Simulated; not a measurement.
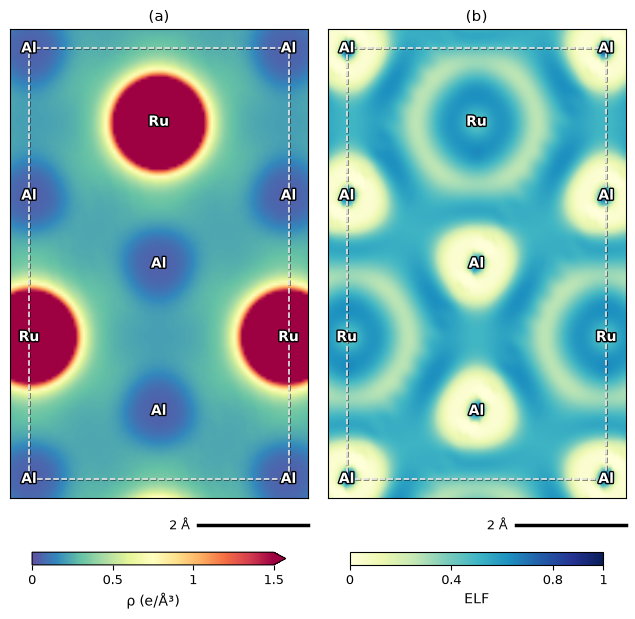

*Al2Ru. (a) valence pseudo-density; (b) electron localisation function on the (001) plane of the conventional cell.*

Space group Fddd; a structure from a database of computed crystals, not necessarily the ambient phase; computed pressure about 9 GPa in this cell; computed without spin polarisation; PAW files of the earlier set (soft_1).

These are results of DFT PBE, scalar-relativistic, plane waves, PAW, not measurements.

The density is the valence pseudo-density of a PAW calculation; it isn't the true density close to the nuclei.

Q: Describe what can be read from this map.

A: The plane passes through Al and Ru nuclei.
Al–Ru (2.59 Å): the density is about 0.37 e/Å³ at the midpoint; the ELF is about 0.40 at the midpoint.
Al–Al (2.67 Å): the density is about 0.23 e/Å³ at the midpoint; the ELF reaches about 0.50 near the midpoint.
Al–Ru (2.72 Å): the density is about 0.32 e/Å³ at the midpoint; the ELF is about 0.40 at the midpoint.
Between the atoms the lowest density in this plane is 0.21 e/Å³.
The features right at Ru lie inside the PAW spheres, where the map follows smoothed inner orbitals and isn't to be read closely.

Timing: the PBE single point behind this (6 atoms in its input) needed 6.8 s of wall time on 4 threads of Intel Xeon Platinum 8259CL (Skylake/Cascade Lake), with a peak memory of 0.65 GiB. Launch command: `dft run input.yaml --threads 4 --pin off --max-ram 8192MiB --backend cpu --events-out ev --progress --plain --runs-dir out`. The host was shared, and the program was a development build.
